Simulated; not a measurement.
# BaCr2As2: which magnetic order is lowest

Wanted: the moments of BaCr2As2 and the energy of each order that was tried.

Calculated with an electronic-structure code; PBEsol; plane-wave spin-polarised DFT, collinear, default PAW files, self-consistent single point.

**Measured values to reproduce.**

For BaCr2As2, ThCr2Si2 type tetragonal (polycrystalline, instrument E9, 2 K), “Antiferromagnetic structure and electronic properties of BaCr2As2 and BaCrFeAs2” (2017, arxiv:1701.03127) gives, by powder neutron diffraction: moment (ordered moment per Cr, G-type AFM) 1.88 ± 0.02 μB [E9 instrument value, called more reliable; E2 data give 1.80(2) muB].

This is a report of a sequence of runs, with most program output left out.

In doubt: warnings of the run leave room for a lower electronic state (steps 2, 3, 5), so energies may not be the lowest and differences between runs may mislead; couplings from runs with rigid moments are approximate, which bears on exchange couplings and what follows from them.

### 1. Set-up

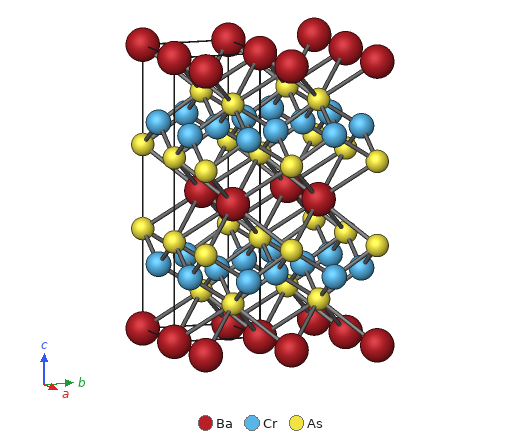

The cell as given, slightly off an axis (barium red, chromium blue, arsenic yellow). 2×2×1 cells are drawn. This picture shows the conventional cell, with its axes. Some periodic images of atoms are drawn too.

### 2. Run 1 (ferro ++)

The first start has every moment pointing the same way.

File input.yaml:

```yaml
crystal:
  lattice:
    - [-2.065104, 2.065104, 6.496691]
    - [2.065104, -2.065104, 6.496691]
    - [2.065104, 2.065104, -6.496691]
  atoms:
    - { symbol: Ba, position: [0.0, 0.0, 0.0] }
    - { symbol: Cr, position: [0.75, 0.25, 0.5], spin: 2.5 }
    - { symbol: Cr, position: [0.25, 0.75, 0.5], spin: 2.5 }
    - { symbol: As, position: [0.351788, 0.351788, 0.0] }
    - { symbol: As, position: [0.648212, 0.648212, 0.0] }
magnetization:
  spin_polarized: true
kpoints:
  mp_grid: { grid: [12, 12, 12] }
hamiltonian:
  xc: pbesol
scf:
  occupations: { method: fermi_dirac, width: 0.1 }
checkpoint:
  write: ground.run
  compress: false
  write_wavefunctions: false
  write_every: 100000
output:
  write_density: true
  write_potential: true
  elf: true
  volumetric_format: npy
```

The run is started by

```
$ dft run input.yaml --threads 4 --pin off --max-ram 8192MiB --backend cpu --events-out ev --progress --plain --runs-dir out
```

Run time: 47 s. Hardware: 4 threads of Arm Neoverse V2, shared host; peak memory 1.3 GiB.

Site moment by atom:

| atom | site moment (μB) |
| --- | --- |
| Ba1 | 0.00 |
| Cr2 | 2.14 |
| Cr3 | 2.14 |
| As4 | -0.07 |
| As5 | -0.07 |

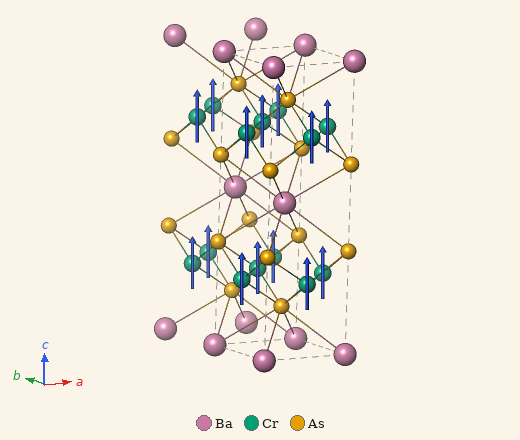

Site moment as arrows, the longest 2.14 μB. Up and down stand for the sign. Arrows give size and sign along the axis of quantisation, drawn up and down the page. 1×2×1 conventional cells are drawn. Some periodic images of atoms are drawn too.

The run ends ferromagnetic, with moments up to 2.14 μB.

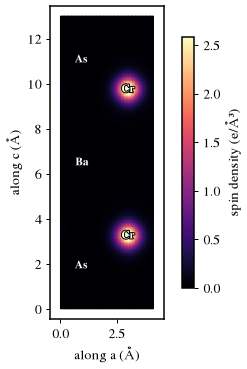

Spin density in the ac plane of the conventional cell at fractional y = 0.000, with atoms of Ba and Cr and As within 0.2 Å of it. The map starts off the cell's origin, so that atoms lie inside it.

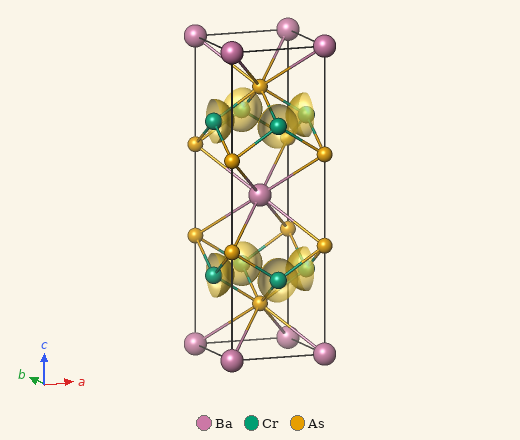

Surface of spin density = 0.19 e/Å³, which holds about 70 % of the integral of its size.

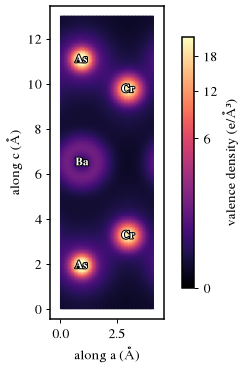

Valence density in the ac plane of the conventional cell at fractional y = 0.000, with atoms of Ba and Cr and As within 0.2 Å of it. It is the smooth field of the valence electrons, not physical close to the nuclei. The map starts off the cell's origin, so that atoms lie inside it. The colour scale is stretched toward low values.

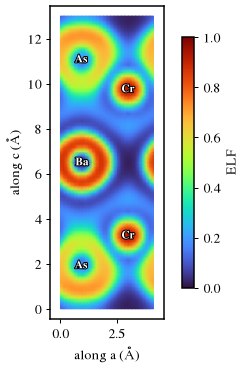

ELF in the ac plane of the conventional cell at fractional y = 0.000, with atoms of Ba and Cr and As within 0.2 Å of it. It is the smooth field of the valence electrons, not physical close to the nuclei. The map starts off the cell's origin, so that atoms lie inside it.

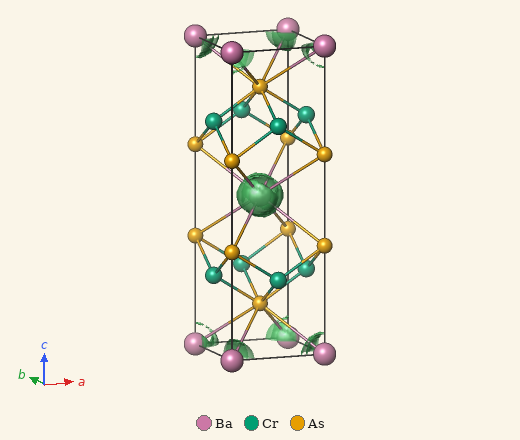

Surface of ELF = 0.85.

### 3. Order 2, typed as antiferro +−

Now an order with opposed moments, at the same cutoff and smearing.

input.yaml, the sections that differ from step 2:

```yaml
crystal:
  lattice:
    - [-2.065104, 2.065104, 6.496691]
    - [2.065104, -2.065104, 6.496691]
    - [2.065104, 2.065104, -6.496691]
  atoms:
    - { symbol: Ba, position: [0.0, 0.0, 0.0] }
    - { symbol: Cr, position: [0.75, 0.25, 0.5], spin: 2.5 }
    - { symbol: Cr, position: [0.25, 0.75, 0.5], spin: -2.5 }
    - { symbol: As, position: [0.351788, 0.351788, 0.0] }
    - { symbol: As, position: [0.648212, 0.648212, 0.0] }
# magnetization, kpoints, hamiltonian, scf, checkpoint: as in step 2
# output: removed
```

It took 55 s on 4 threads; peak memory 1.3 GiB.

Site moment by atom:

| atom | site moment (μB) |
| --- | --- |
| Ba1 | 0.00 |
| Cr2 | 2.40 |
| Cr3 | -2.40 |
| As4 | 0.00 |
| As5 | 0.00 |

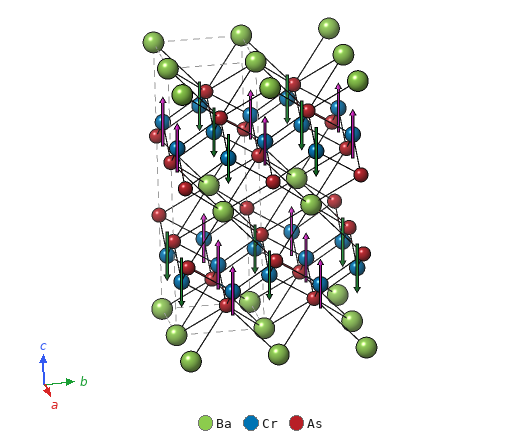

Site moment as arrows, the longest 2.40 μB. Up and down stand for the sign. Arrows give size and sign along the axis of quantisation, drawn up and down the page. The two directions have two colours. 2×2×1 conventional cells are drawn. Some periodic images of atoms are drawn too.

The run ends antiferromagnetic, with moments up to 2.40 μB, 25.1 meV an atom below the first run in free energy.

### 4. Order 3, typed as antiferro q=(1/2,1/2,1/2) +−−+

Wavevectors q are in fractions of the reciprocal vectors of the first cell as typed.

The cell is doubled to 10 atoms to hold this order.

input.yaml, the sections that differ from step 3:

```yaml
crystal:
  lattice:
    - [-4.130208, 4.130208, 12.993382]
    - [0.0, 0.0, 12.993382]
    - [0.0, 4.130208, 0.0]
  atoms:
    - { symbol: Ba, position: [0.0, 0.0, 0.0] }
    - { symbol: Ba, position: [0.5, 0.0, 0.0] }
    - { symbol: Cr, position: [0.0, 0.25, 0.5], spin: 2.5 }
    - { symbol: Cr, position: [0.5, 0.25, 0.5], spin: -2.5 }
    - { symbol: Cr, position: [0.5, 0.75, 0.5], spin: -2.5 }
    - { symbol: Cr, position: [0.0, 0.75, 0.5], spin: 2.5 }
    - { symbol: As, position: [0.0, 0.351788, 0.0] }
    - { symbol: As, position: [0.5, 0.351788, 0.0] }
    - { symbol: As, position: [0.0, 0.648212, 0.0] }
    - { symbol: As, position: [0.5, 0.648212, 0.0] }
kpoints:
  mp_grid: { grid: [6, 12, 12] }
# magnetization, hamiltonian, scf, checkpoint: as in step 3
```

Wall time 75 s (4 threads); peak memory 2.4 GiB; 4.9 min of CPU time.

Site moment by atom:

| atom | site moment (μB) |
| --- | --- |
| Ba1 | 0.00 |
| Ba2 | 0.00 |
| Cr3 | 2.43 |
| Cr4 | -2.43 |
| Cr5 | -2.43 |
| Cr6 | 2.43 |
| As7 | 0.00 |
| As8 | 0.00 |
| As9 | 0.00 |
| As10 | 0.00 |

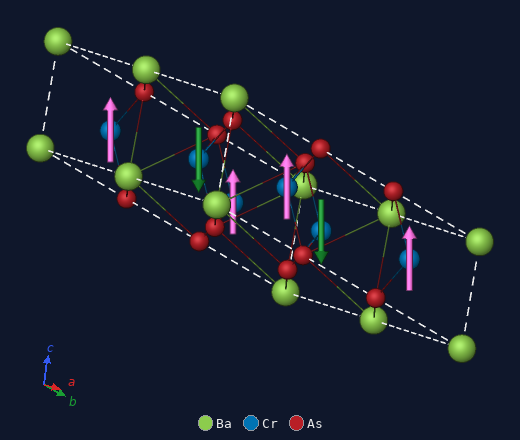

Site moment as arrows, the longest 2.43 μB. Up and down stand for the sign. Arrows give size and sign along the axis of quantisation, drawn up and down the page. The two directions have two colours. Bonds to atoms that aren't drawn are left out. Some periodic images of atoms are drawn too.

The run ends antiferromagnetic, with moments up to 2.43 μB, 32.7 meV an atom below the first run in free energy.

### 5. Run 4 (antiferro q=(0,0,1/2) +−−+)

The density is converged from the given moments; the state reached depends on that start.

The cell is doubled to 10 atoms to hold this order.

This run holds the same structure in another cell (a 14.246 → 7.123 Å, b 12.993 → 7.123 Å, c 4.130 → 14.246 Å, α 90.0 → 146.3°, β 73.1 → 146.3°, γ 24.2 → 48.4°).

input.yaml, the sections that differ from step 4:

```yaml
crystal:
  lattice:
    - [-2.065104, 2.065104, 6.496691]
    - [2.065104, -2.065104, 6.496691]
    - [4.130208, 4.130208, -12.993382]
  atoms:
    - { symbol: Ba, position: [0.0, 0.0, 0.0] }
    - { symbol: Ba, position: [0.0, 0.0, 0.5] }
    - { symbol: Cr, position: [0.75, 0.25, 0.25], spin: 2.5 }
    - { symbol: Cr, position: [0.75, 0.25, 0.75], spin: -2.5 }
    - { symbol: Cr, position: [0.25, 0.75, 0.25], spin: -2.5 }
    - { symbol: Cr, position: [0.25, 0.75, 0.75], spin: 2.5 }
    - { symbol: As, position: [0.351788, 0.351788, 0.0] }
    - { symbol: As, position: [0.351788, 0.351788, 0.5] }
    - { symbol: As, position: [0.648212, 0.648212, 0.0] }
    - { symbol: As, position: [0.648212, 0.648212, 0.5] }
kpoints:
  mp_grid: { grid: [12, 12, 6] }
# magnetization, hamiltonian, scf, checkpoint: as in step 4
```

Elapsed: 2 min, on 4 threads; peak memory 3.3 GiB.

The run ends antiferromagnetic, with moments up to 2.20 μB, 44.4 meV an atom above the first run in free energy.

### 6. The states side by side

Lowest of the starts tried; no proof of the ground state. Ranking, by row:

| typed order | final state | order kept | energy over the lowest (meV an atom) | energy (meV a magnetic atom) | largest moment (μB) | net moment (μB a cell) | atoms |
| --- | --- | --- | --- | --- | --- | --- | --- |
| antiferro q=(1/2,1/2,1/2) +--+ | antiferromagnetic | yes | 0 | 0 | 2.427 | 0 | 10 |
| antiferro +- | antiferromagnetic | yes | 7.614 | 19.04 | 2.397 | 0 | 5 |
| ferro ++ | ferromagnetic | yes | 32.69 | 81.72 | 2.139 | 4.687 | 5 |
| antiferro q=(0,0,1/2) +--+ | antiferromagnetic | yes | 77.04 | 192.6 | 2.2 | 0 | 10 |

### 7. Against a Heisenberg model

Couplings from a run on the lowest state (rigid moments), the nearest shells, then any above a tenth of the largest J:

| pair | distance (Å) | mean J (meV) | range within the shell (meV) |
| --- | --- | --- | --- |
| Cr–Cr | 2.92 | -4.15 | 0 |
| Cr–Cr | 4.13 | 26.1 | 0 |
| Cr–Cr | 5.84 | -3.75 | 0 |
| Cr–Cr | 6.50 | 1.81 | 0 |
| Cr–Cr | 6.53 | -0.207 | 0 |
| Cr–Cr | 7.12 | -0.606 | 0 |
| Cr–Cr | 7.70 | 0.236 | 0.29 |
| Cr–Cr | 8.26 | -0.967 | 0 |

With E = −Σ J e·e over ordered pairs, summed pair by pair out to 10.53 Å, the orders cost (meV a magnetic atom):

| typed order | self-consistent | from the couplings |
| --- | --- | --- |
| antiferro q=(1/2,1/2,1/2) +--+ | 0.0 | 0.0 |
| antiferro +- | 19.0 | 16.2 |
| ferro ++ | 81.7 | 55.6 |
| antiferro q=(0,0,1/2) +--+ | 192.6 | 237.5 |

### 8. What came out

```json
{"lowest state found": "antiferromagnetic (typed antiferro q=(1/2,1/2,1/2) +−−+)", "largest site moment in that state": "2.43 μB", "net moment a cell in that state": "0 μB", "next state": "antiferromagnetic, 19.0 meV a magnetic atom higher"}
```

Of the runs that finished, the antiferromagnetic state from the start «antiferro q=(1/2,1/2,1/2) +−−+» lies lowest, with moments up to 2.43 μB, 19 meV a magnetic atom below the next, another antiferromagnetic state. The couplings rank the orders as the self-consistent runs do; the largest miss is 44.9 meV, on an order at 193 meV. These are free energies at a smearing of 0.1 eV; extrapolated to zero width the step to the next state is 24.6 meV a magnetic atom.

**Limits.** Only free energies at a smearing of 0.1 eV are compared; with states at the Fermi level the differences shift at zero width. Only 4 distinct collinear end states were compared; further patterns, canted and longer-period orders are not in the ranking. Computed site moments are spin alone, inside a sphere; measured ones hold the orbital part as well. The cell is a computed entry of a database, at its computed volume; whether it is the phase that this substance takes at low temperature was not checked, so the results belong to this structure alone.

Comparison with the measured values:

| quantity | measured | PBEsol |
| --- | --- | --- |
| moment (Cr) (μB) | 1.88 | 2.43 (+29.1 %) |

Measured values from arxiv:1701.03127 (2017).

Verdict: The moment is off by +29.1 %. No cell relaxation is part of this session.

[Logs and program files are shortened in this print: banners, set-up blocks, solver, clock and traceback lines can be left out without a mark of their own.]

[Logs are printed without paths, hosts, clocks, repeated set-up lines and the standing remarks that a program may print on its own settings, such as how far it seeks lower states.]

[Hosts, paths, dates, database ids (printed as entryN), source tags and the programs' standing remarks are cut or masked in the printed files.]

[Where a cell is said to come from a database of computed structures, the database is the Materials Project.]
